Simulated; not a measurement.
# BaS (Fm-3m): from the cell to its phonons, part 2 of 3

Wanted: phonon frequencies of BaS (Fm-3m) and what follows from them.

DFT LDA, scalar-relativistic, plane waves, PAW; PAW set soft_1.

So far. Step 3 (Relaxing to small forces for the phonons): The forces vanish by symmetry and the pressure is 0.001 GPa, within the tolerances set. The cell now holds 30.83 Å³/atom. The relaxed cell has a = 6.272 Å (conventional setting).

## 4. Linear response at the zone centre

The zone centre comes first: it holds the modes that light can see, as far as symmetry allows. The response to a homogeneous field gives the Born charges and the dielectric tensor.

The input, input.yaml:

```yaml
crystal:
  lattice:
    - [0.0, 3.1357693422, 3.1357693422]
    - [3.1357693422, 0.0, 3.1357693422]
    - [3.1357693422, 3.1357693422, 0.0]
  atoms:
    - { symbol: Ba, position: [0.0, 0.0, 0.0] }
    - { symbol: S, position: [0.5, 0.5, 0.5] }
kpoints:
  mp_grid: { grid: [8, 8, 8] }
hamiltonian:
  xc: lda
  pseudopotentials: { kind: paw, paw: { folder: soft_1 }, xc_functional: pbe }
scf:
  occupations: { method: fixed }
output:
  eigenvalues: true
phonons:
  method: dfpt
  dielectric: true
  rigid_motions: translations
```

Run with:

```
dft run input.yaml --threads 4 --pin off --max-ram 10240MiB --backend cpu --events-out ev --progress --plain --runs-dir out
```

Numbers of over 12 decimals in the logs are rounded to 6 here.

Log:

```text
[...]
Crystal: 2 atoms, lattice volume = 61.668 Å³
Basis set: ecut = 420 eV, 1243 PW (Γ), exchange–correlation on 60×60×60 points (8 copies of the dense FFT grid, shifted against one another)
Bands: 12, of which v1, the nominal top of the filled ones, is band 8 counted from 1 (7 counted from 0)
Symmetry: 48 space group operations
k-points: 59 of 512 (irreducible under 8 space group operations, time reversal used)
[...]
SCF iter   1: F=—  HF=-6653.776179 eV  |F-HF|=—  |Δ(HF+E_count)|=         —  Δρ=2.24e-2  dr2=5.45e-1  ethr=3.10e-3  ⟨swp⟩=5.7  Hψ=4210  notcnv=0  defer=79
[...]
SCF iter   8: F=-6653.580400 eV  HF=-6653.580400 eV  |F-HF|=2.64e-11  |Δ(HF+E_count)|=   2.07e-9  Δρ=2.20e-7  dr2=3.45e-11  ethr=1.00e-12  ⟨swp⟩=9.5  Hψ=6449  notcnv=0
SCF 1 converged in 8 iterations: F = -6653.580400 eV  dr2 = 3.45e-11
[...]
DFPT response loops at Γ: preconditioner auto → none (the input reference at scf.mixing.eps_inf says where Resta's filter doesn't serve); β = 0.50; Broyden in place of MSR1
── the response to a field inside a basis, on 8×8×8 k-points: an SCF that follows is theirs, and a resumed run solves both again ──
Bands: 9, of which v1, the nominal top of the filled ones, is band 8 counted from 1 (7 counted from 0)
k-points: 60 of 512 (irreducible under 12 space group operations)
[...]
Eigensolver: Dense (60 Hₖ)
SCF iter   1: F=—  HF=-6653.579611 eV  |F-HF|=—  |Δ(HF+E_count)|=         —  Δρ=6.55e-5  dr2=3.67e-7  ethr=1.00e-1
[...]
SCF iter   2: F=-6653.579612 eV  HF=-6653.579612 eV  |F-HF|=1.35e-7  |Δ(HF+E_count)|=   3.93e-7  Δρ=3.29e-5  dr2=9.06e-8  ethr=2.29e-9
SCF 1 converged in 2 iterations: F = -6653.579612 eV  dr2 = 9.06e-8
[...]
SCF converged after 8 iterations
Free energy (F): -6653.580400 eV
[...]
Internal energy: -6653.580400 eV  (E = F + TS)
E sigma→0 (E₀):  -6653.580400 eV
Fermi energy:    6.083154 eV
[...]
--- Band table (eV; the first three rows and the last of 59) ---
  k-point 0: bands = [... 4 lower, -4.2567, 6.0832, 6.0832, 6.0832, 9.7506, 9.9016, 9.9016, 9.9016]
  k-point 1: bands = [... 4 lower, -3.7925, 5.6475, 5.8625, 5.8625, 9.8745, 10.1384, 10.1384, 10.3815]
  k-point 2: bands = [... 4 lower, -3.2432, 4.8651, 5.4270, 5.4270, 10.0640, 10.8053, 10.8053, 11.6474]
  k-point 58: bands = [... 4 lower, -3.4276, 4.9102, 5.6828, 5.6828, 10.2578, 10.2578, 12.6337, 13.1119]
--- Phonons (Γ-DFPT): 2 representative perturbations + reference, on 59 of 512 k-points (Σ response iterations 6) ---
  k mesh reduced under 8 symmetry operations, with k and −k counted as one. Each operation leaves every solved perturbation unchanged. A smaller set is not considered because the run solves the response to a homogeneous field
  ASR residual: 3.260e-4 → 0.000e0 eV/Å²; symmetrization residual: 4.068e-6 eV/Å²
  ASR residual per site (eV/Å²): 3.26e-4 1.29e-4
  Γ frequencies (cm⁻¹): 0.00 0.00 0.00 151.42 151.42 151.42
  ε∞ (high-frequency dielectric tensor):
        5.130184    -0.000000     0.000000
       -0.000000     5.130184    -0.000000
        0.000000    -0.000000     5.130184
  ε⁰ (static dielectric tensor: ions relaxed, cell fixed):
       14.395112     0.000000     0.000000
        0.000000    14.395112     0.000000
        0.000000     0.000000    14.395112
  ε⁰ − ε∞ (ionic part):
        9.264928     0.000000    -0.000000
        0.000000     9.264928     0.000000
       -0.000000     0.000000     9.264928
  softest optical mode at Γ: 151.42 cm⁻¹; the repairs (sum rule, projections) moved no ω² at Γ by more than (1.14 cm⁻¹)²
  Born effective charges Z* (e; rows j = field, columns β = displacement):
    site 0:
         2.63058    0.00000   -0.00000
         0.00000    2.63058    0.00000
         0.00000   -0.00000    2.63058
    site 1:
        -2.63058   -0.00000    0.00000
        -0.00000   -2.63058   -0.00000
        -0.00000    0.00000   -2.63058
  Z* charge neutrality: 1.399e-3 e pre-enforcement
  solved inside a basis spanned on kpoints, on 8×8×8 k-points, its susceptibility summed on 12×12×12: ε∞ is read to err by 1.3e-2, Z* by 1.2e-2 e (field_mesh: kpoints solves on kpoints); Z* is corrected for what the basis lacks
  optical modes at Γ without the LO–TO term, one row a degenerate level:
      ω (cm⁻¹)  modes    IR ((D/Å)²/amu)
        151.42      3            18.4267
  optical modes at Γ + LO–TO along q̂ = [1.0000, 0.0000, 0.0000]:
      ω (cm⁻¹)  modes    IR ((D/Å)²/amu)
        151.42      2            12.2845
        253.65      1             6.1422
  optical modes at Γ + LO–TO along q̂ = [0.0000, 1.0000, 0.0000]:
      ω (cm⁻¹)  modes    IR ((D/Å)²/amu)
        151.42      2            12.2845
        253.65      1             6.1422
  optical modes at Γ + LO–TO along q̂ = [0.0000, 0.0000, 1.0000]:
      ω (cm⁻¹)  modes    IR ((D/Å)²/amu)
        151.42      2            12.2845
        253.65      1             6.1422
```

Run time: 9.7 s. Hardware: 4 threads of Intel Xeon Platinum 8488C (Sapphire Rapids), shared host; peak memory 0.54 GiB; 33 s of CPU time.

Reading the cycles: dr2 is the Hartree energy of the density residual (eV), the measure of convergence; HF is the Harris–Foulkes estimate of the energy, which meets the free energy F at convergence.

Numbers from this step:

```yaml
sum_rule_residual_before_enforcement: 3.26e-4 eV/Å²
miss_of_the_charge_sum_rule: 0.001399 e
estimated_error_of_the_dielectric_tensor: 0.01336
estimated_error_of_the_born_charges: 0.01152 e
point_group: m-3m
highest_optical_mode_at_the_zone_centre_no_lo_to_term: 151.4 cm⁻¹
lowest_optical_zone_centre_mode: 151.4 cm⁻¹
mean_high_frequency_dielectric_constant: 5.130
largest_born_charge_third_of_the_trace: 2.631 e
mean_static_dielectric_constant: 14.40
top_of_the_zone_centre_spectrum_with_the_field: 253.7 cm⁻¹
```

Without the LO-TO term. Patterns of degenerate modes are one choice out of their space. Modes at Γ, with each element's share of the kinetic energy:

| mode | frequency (cm⁻¹) | symmetry | Ba % | S % |
| --- | --- | --- | --- | --- |
| 1 | 0.0 | acoustic | 81 | 19 |
| 2 | 0.0 | acoustic | 81 | 19 |
| 3 | 0.0 | acoustic | 81 | 19 |
| 4 | 151.4 | T1u | 19 | 81 |
| 5 | 151.4 | T1u | 19 | 81 |
| 6 | 151.4 | T1u | 19 | 81 |

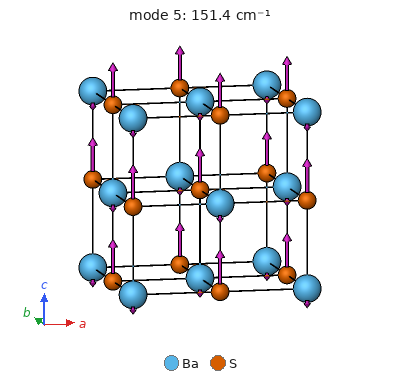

Displacement patterns of mode 5 at Γ; arrows are exaggerated. Some periodic images of atoms are drawn too.

Optical modes at the zone centre, without and with the macroscopic field of the longitudinal modes; each column is sorted by frequency, so a row need not hold one and the same mode. Modes with and without the field, by row:

| rank among optical modes | no field (cm⁻¹) | q along (1, 0, 0) (cm⁻¹) |
| --- | --- | --- |
| 1 | 151.4 | 151.4 |
| 2 | 151.4 | 151.4 |
| 3 | 151.4 | 253.7 |

Born charge (rows field, columns displacement) (e), principal values of the symmetric part by kind of site:

| atom | atoms with these values | low | middle | high | mean |
| --- | --- | --- | --- | --- | --- |
| Ba1 | 1 | 2.63 | 2.63 | 2.63 | 2.63 |
| S2 | 1 | -2.63 | -2.63 | -2.63 | -2.63 |

In full for S2:

```
-2.63  0.00  0.00
 0.00 -2.63  0.00
 0.00  0.00 -2.63
```

High-frequency dielectric tensor:

```
5.13 0.00 0.00
0.00 5.13 0.00
0.00 0.00 5.13
```

Static dielectric tensor (ions relaxed, fixed cell):

```
14.40  0.00  0.00
 0.00 14.40  0.00
 0.00  0.00 14.40
```

Transverse modes. Lines of the infrared spectrum (strongest = 100):

| position (cm⁻¹) | label | relative intensity |
| --- | --- | --- |
| 151 | T1u | 100 |

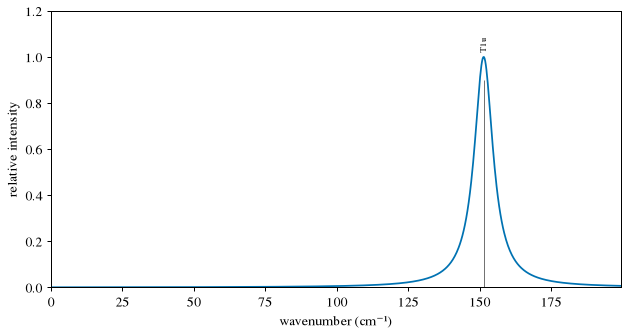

The infrared spectrum, broadened with Lorentzians of width 8 cm⁻¹; bars mark the lines.

Before it was imposed, the acoustic sum rule was missed by 3.3e-4 eV/Å² and the charge sum rule by 0.0014 e. Small misses are needed for a sound result but don't prove that mesh and cutoff are converged. The lowest optical mode is real, 151 cm⁻¹.

## 5. The dispersion

Stability and thermal properties need the whole zone. Linear response on a 4×4×4 q mesh gives force constants as far as a supercell of that size would, and the tensors from the zone-centre run are typed in so that the long-range dipole term is interpolated apart.

input.yaml, the sections that differ from step 4:

```yaml
phonons:
  method: dfpt
  qmesh: [4, 4, 4]
  temperatures: { t_max: 1000, t_step: 50 }
  qpath:
    path:
      - [[0.0, 0.0, 0.0], [0.5, 0.0, 0.5], [0.625, 0.25, 0.625]]
      - [[0.375, 0.375, 0.75], [0.0, 0.0, 0.0], [0.5, 0.5, 0.5], [0.5, 0.25, 0.75], [0.5, 0.0, 0.5]]
    npoints: 10
  non_analytic_term:
    high_frequency_dielectric_tensor: [[5.1302, 0.0, 0.0], [0.0, 5.1302, 0.0], [0.0, 0.0, 5.1302]]
    born_effective_charges:
      - { species: Ba, tensor: [[2.6306, 0.0, 0.0], [0.0, 2.6306, 0.0], [0.0, 0.0, 2.6306]] }
      - { species: S, tensor: [[-2.6306, 0.0, 0.0], [0.0, -2.6306, 0.0], [0.0, 0.0, -2.6306]] }
    source: "zone-centre run at this cell"
# crystal, kpoints, hamiltonian, scf, output: as in step 4
```

Log:

```text
[...]
Crystal: 2 atoms, lattice volume = 61.668 Å³
Basis set: ecut = 420 eV, 1243 PW (Γ), exchange–correlation on 60×60×60 points (8 copies of the dense FFT grid, shifted against one another)
Bands: 12, of which v1, the nominal top of the filled ones, is band 8 counted from 1 (7 counted from 0)
Symmetry: 48 space group operations
k-points: 29 of 512
[...]
SCF iter   1: F=—  HF=-6653.776245 eV  |F-HF|=—  |Δ(HF+E_count)|=         —  Δρ=2.24e-2  dr2=5.44e-1  ethr=3.10e-3  ⟨swp⟩=5.5  Hψ=2052  notcnv=0  defer=37
[...]
SCF iter   9: F=-6653.580400 eV  HF=-6653.580400 eV  |F-HF|=0.00e0  |Δ(HF+E_count)|=  1.36e-11  Δρ=1.44e-8  dr2=1.16e-13  ethr=1.00e-12  ⟨swp⟩=9.2  Hψ=2615  notcnv=0
SCF 1 converged in 9 iterations: F = -6653.580400 eV  dr2 = 1.16e-13
[...]
NSCF: frozen V_eff on 29 k-points
[...]
DFPT response loops at q = (0, 0, 0) (fractional): preconditioner auto → none (the input reference at scf.mixing.eps_inf says where Resta's filter doesn't serve); β = 0.50; Broyden in place of MSR1
[...]
SCF converged after 9 iterations
Free energy (F): -6653.580400 eV
[...]
Internal energy: -6653.580400 eV  (E = F + TS)
E sigma→0 (E₀):  -6653.580400 eV
Fermi energy:    6.083156 eV
[...]
--- Band table (eV; the first three rows and the last of 29) ---
  k-point 0: bands = [... 4 lower, -4.2567, 6.0832, 6.0832, 6.0832, 9.7506, 9.9016, 9.9016, 9.9016]
  k-point 1: bands = [... 4 lower, -3.7925, 5.6475, 5.8625, 5.8625, 9.8745, 10.1384, 10.1384, 10.3815]
  k-point 2: bands = [... 4 lower, -3.2432, 4.8651, 5.4270, 5.4270, 10.0640, 10.8053, 10.8053, 11.6474]
  k-point 28: bands = [... 4 lower, -3.4276, 4.9102, 5.6828, 5.6828, 10.2578, 10.2578, 12.6337, 13.1119]
--- Phonons (Γ-DFPT): 2 representative perturbations + reference (Σ response iterations 6) ---
  ASR residual: 1.701e-5 → 0.000e0 eV/Å²; symmetrization residual: 3.464e-6 eV/Å²
  ASR residual per site (eV/Å²): 1.70e-5 9.39e-6
  Γ frequencies (cm⁻¹): 0.00 0.00 0.00 151.42 151.42 151.42
--- Phonons (arbitrary-q DFPT): 8 irreducible q on the 4×4×4 mesh ---
  q = [0.0000, 0.0000, 0.0000] (star 1, of the zone-centre solve; hermiticity 3.16e-6, symmetrization 1.28e-12): -0.00 -0.00 0.00 151.42 151.42 151.42
  q = [0.0000, 0.0000, 0.2500] (star 8, 2 solved perturbations on 288 of 512 k-point pairs; hermiticity 1.27e-6, symmetrization 9.95e-14): 57.35 57.35 88.98 163.49 163.49 244.49
[...]
q = [0.0000, 0.2500, 0.2500] (star 6, 4 solved perturbations in 528 linear systems a pass and spin channel, the states on 164 of 512 k-point pairs; hermiticity 4.04e-7, symmetrization 4.61e-14): 45.40 45.40 103.57 159.76 159.76 221.20
[...]
sum rule: each row above includes the acoustic sum rule's correction from the zone centre's row sums; it moved no ω² by more than (0.28 cm⁻¹)²
  mesh force constants: q→R imaginary residual 3.17e-18; ASR residual 1.701e-5 → 0.000e0 eV/Å²; symmetrization residual 5.329e-15 eV/Å²
  interpolated dispersion: 63 rows × 6 modes
  density of states and harmonic sums: on the 20×20×20 q-mesh, interpolated from the force constants of a 4×4×4 supercell (with the dipole–dipole term of supplied tensors)
  largest difference from the sums on the solved wave vectors: F 1.27e-2 eV, S 1.67e-5 and C_V 4.00e-6 eV/K
  zero-point energy: 0.049642 eV/cell   skipped modes (ω ≤ 0): 3   left out of the sums: 6.25e-5 of the cell's modes: C_V's classical limit lies that fraction below 3 k_B per atom; for a crystal, a wire or a layer, F and S can be off by more, and a phonons.interpolated_qmesh denser along its periods is the remedy for the sampling
```

The job ended after 62 s (4 threads; peak memory 1.1 GiB; 3.8 min of CPU time).

This step gave:

| Item | Value |
| --- | --- |
| sum-rule residual before enforcement | 1.70e-5 eV/Å² |
| lowest frequency on the path | 0 cm⁻¹ |
| highest frequency on the path or at a solved wavevector | 253.6 cm⁻¹ |
| mean frequency | 133.5 cm⁻¹ |
| Debye temperature (second moment) | 268 K |
| logarithmic mean frequency | 120.9 cm⁻¹ |
| lowest mode on the q mesh (acoustic modes at Γ apart) | 45.4 cm⁻¹ |
| zero-point energy per atom | 24.82 meV |
| heat capacity at 300 K | 23.98 J/(mol atoms K) |
| vibrational entropy at 300 K | 39.03 J/(mol atoms K) |
| edges of the widest gap between branches, on path and mesh | 137.1, 151.4 cm⁻¹ |

Frequencies (cm⁻¹) solved at each irreducible wavevector; negative means imaginary. Frequencies by wavevector, by row:

| q in reciprocal lattice units | star | mode 1 | mode 2 | mode 3 | mode 4 | mode 5 | mode 6 |
| --- | --- | --- | --- | --- | --- | --- | --- |
| 0 0 0 | 1 | 0 | 0 | 0 | 151.4 | 151.4 | 151.4 |
| 0 0 0.25 | 8 | 57.4 | 57.4 | 89 | 163.5 | 163.5 | 244.5 |
| 0 0 -0.5 | 4 | 77.8 | 77.8 | 137.1 | 173.5 | 173.5 | 228.1 |
| 0 0.25 0.25 | 6 | 45.4 | 45.4 | 103.6 | 159.8 | 159.8 | 221.2 |
| 0 0.25 -0.5 | 24 | 72.6 | 85.9 | 112.6 | 166.6 | 173.3 | 205 |
| 0 0.25 -0.25 | 12 | 70.9 | 78 | 118 | 169.9 | 170.8 | 219.9 |
| 0 -0.5 -0.5 | 3 | 62.9 | 62.9 | 105.5 | 160.3 | 160.3 | 177.9 |
| 0.25 -0.5 -0.25 | 6 | 88.3 | 88.3 | 97.7 | 172.8 | 172.8 | 186.9 |

Interpolated from a 4×4×4 q mesh, with the LO-TO term (at Γ the limit along the path; where Γ stands inside the path, tables give the limit on arrival). The phonon branches at the labelled points (cm⁻¹):

| point | branch 1 | branch 2 | branch 3 | branch 4 | branch 5 | branch 6 |
| --- | --- | --- | --- | --- | --- | --- |
| Γ | 0 | 0 | 0 | 151 | 151 | 254 |
| X | 63 | 63 | 105 | 160 | 160 | 178 |
| U | 76 | 96 | 99 | 165 | 176 | 190 |
| jump to K | 76 | 96 | 99 | 165 | 176 | 190 |
| Γ | 0 | 0 | 0 | 151 | 151 | 254 |
| L | 78 | 78 | 137 | 174 | 174 | 228 |
| W | 88 | 88 | 98 | 173 | 173 | 187 |
| X | 63 | 63 | 105 | 160 | 160 | 178 |

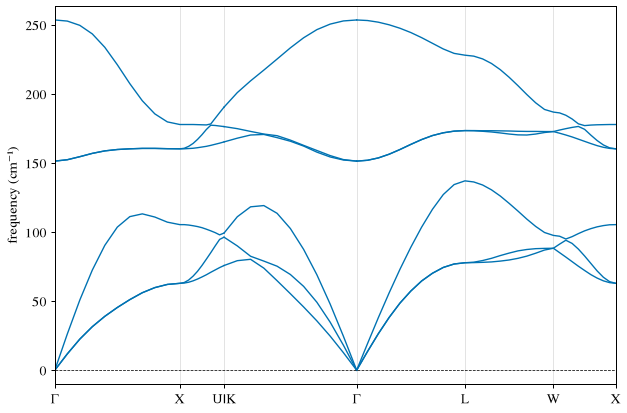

Phonon branches along the path.

The phonon density of states has structure finer than the step of the table below, so its rows give means over 20 cm⁻¹, whole bins alone (the curve runs from 1 to 253 cm⁻¹). Peaks (cm⁻¹: height): 79.0: 0.108, 111.0: 0.0559, 173.0: 0.194.

Tetrahedra on a 20×20×20 mesh, mean over bins of 2 cm-1. Interpolated from a 4×4×4 q mesh. Phonon density of states against wavenumber; means over each step:

| wavenumber (cm⁻¹) | phonon density of states (1/cm⁻¹/cell) |
| --- | --- |
| 20 | 0.00134 |
| 40 | 0.00760 |
| 60 | 0.0295 |
| 80 | 0.0625 |
| 100 | 0.0227 |
| 120 | 0.0250 |
| 140 | 0.00150 |
| 160 | 0.0581 |
| 180 | 0.0479 |
| 200 | 0.0156 |
| 220 | 0.0187 |
| 240 | 0.00916 |

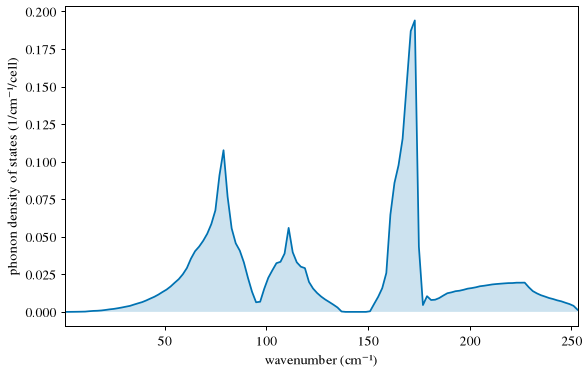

Phonon density of states, plotted against wavenumber.

The partial phonon density of states has structure finer than the step of the table below, so its rows give means over 10 cm⁻¹, whole bins alone (the curve runs from -10 to 270 cm⁻¹). Peaks (cm⁻¹: height): Ba 78.2: 0.0877, 111.7: 0.0433; S 171.7: 0.156.

Phonopy on the run's constants, 15x15x15 mesh, Gaussian sigma 2.0 cm-1. Interpolated from a 4×4×4 q mesh. Table of partial phonon density of states by wavenumber; means over each step; values in 1/cm⁻¹/cell:

| wavenumber (cm⁻¹) | Ba | S |
| --- | --- | --- |
| 0 | 7.0e-5 | 1.6e-5 |
| 10 | 1.6e-4 | 3.4e-5 |
| 20 | 9.8e-4 | 2.1e-4 |
| 30 | 0.00303 | 6.0e-4 |
| 40 | 0.00615 | 0.00110 |
| 50 | 0.0126 | 0.00197 |
| 60 | 0.0248 | 0.00324 |
| 70 | 0.0476 | 0.00418 |
| 80 | 0.0720 | 0.00311 |
| 90 | 0.0263 | 0.00158 |
| 100 | 0.0181 | 0.00132 |
| 110 | 0.0365 | 0.00205 |
| 120 | 0.0228 | 0.00105 |
| 130 | 0.00749 | 2.4e-4 |
| 140 | 6.7e-4 | 8.5e-6 |
| 150 | 4.7e-4 | 0.00244 |
| 160 | 0.00625 | 0.0445 |
| 170 | 0.00837 | 0.125 |
| 180 | 0.00108 | 0.0195 |
| 190 | 3.1e-4 | 0.0118 |
| 200 | 2.9e-4 | 0.0152 |
| 210 | 3.5e-4 | 0.0172 |
| 220 | 6.5e-4 | 0.0184 |
| 230 | 0.00106 | 0.0142 |
| 240 | 0.00115 | 0.00791 |
| 250 | 7.0e-4 | 0.00353 |
| 260 | 1.5e-5 | 7.4e-5 |

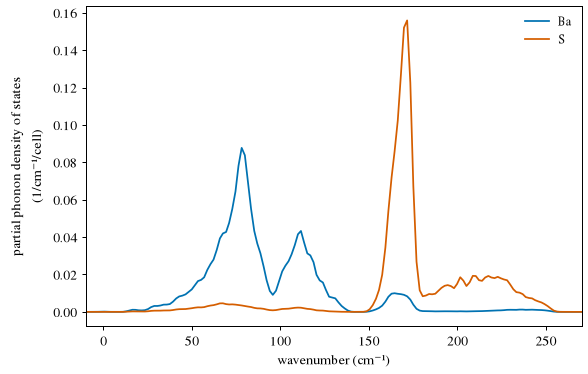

Partial phonon density of states, plotted against wavenumber.

Second derivatives of the energy by pair, one row for each kind of neighbour of each atom listed. Each entry sums the pair over the periodic images of the supercell that the q mesh stands for, and in a polar crystal it holds the long-range dipole part too. Force constants by pair, by row:

| atom | neighbour | distance (Å) | third of the trace (eV/Å²) | along the pair's line (eV/Å²) |
| --- | --- | --- | --- | --- |
| Ba1 | itself | 0 | 4.716 | – |
| Ba1 | S | 3.136 | -0.5524 | -0.9933 |
| Ba1 | Ba | 4.435 | -0.0902 | -0.7898 |
| Ba1 | S | 5.431 | 4.00e-4 | 0.1977 |
| Ba1 | Ba | 6.272 | -0.0963 | -0.3645 |
| Ba1 | S | 7.012 | 0.0247 | 0.1484 |
| S2 | itself | 0 | 3.786 | – |
| S2 | Ba | 3.136 | -0.5524 | -0.9933 |
| S2 | S | 4.435 | 9.00e-4 | -0.3348 |
| S2 | Ba | 5.431 | 4.00e-4 | 0.1977 |
| S2 | S | 6.272 | -0.1335 | -0.4082 |
| S2 | Ba | 7.012 | 0.0247 | 0.1484 |

Harmonic thermodynamic functions per atom, from the density of states. Interpolated from a 4×4×4 q mesh. Thermodynamic functions, by row:

| T (K) | F_vib (meV/atom) | S (J/mol-atom/K) | C_V (J/mol-atom/K) |
| --- | --- | --- | --- |
| 0 | 24.82 | 0 | 0 |
| 50 | 23.99 | 5.198 | 9.787 |
| 100 | 18.72 | 15.01 | 18.22 |
| 200 | -4.94 | 29.51 | 22.87 |
| 300 | -40.75 | 39.03 | 23.98 |
| 400 | -84.98 | 46 | 24.39 |
| 500 | -135.6 | 51.46 | 24.59 |
| 600 | -191.3 | 55.96 | 24.7 |
| 700 | -251.3 | 59.77 | 24.76 |
| 800 | -315 | 63.08 | 24.8 |
| 900 | -381.9 | 66 | 24.83 |
| 1000 | -451.7 | 68.62 | 24.85 |

Harmonic mean-square displacement, third of the trace. Interpolated from a 4×4×4 q mesh. Mean square displacements, by row:

| T (K) | Ba1 U_eq (Å²) | S2 U_eq (Å²) |
| --- | --- | --- |
| 0 | 0.00153 | 0.00326 |
| 100 | 0.00335 | 0.00463 |
| 300 | 0.00928 | 0.01087 |
| 600 | 0.01842 | 0.02113 |

Symmetry leaves 8 wavevectors to solve. The lowest mode among them, the acoustic zeros apart, lies at q = (0, 0.25, 0.25) and is real, 45.4 cm⁻¹.

(Continued in part 3 of 3.)

[Logs are printed without paths, hosts, clocks, repeated set-up lines and the standing remarks that a program may print on its own settings, such as how far it seeks lower states.]

[Hosts, paths, dates, database ids (printed as entryN), source tags and the programs' standing remarks are cut or masked in the printed files.]
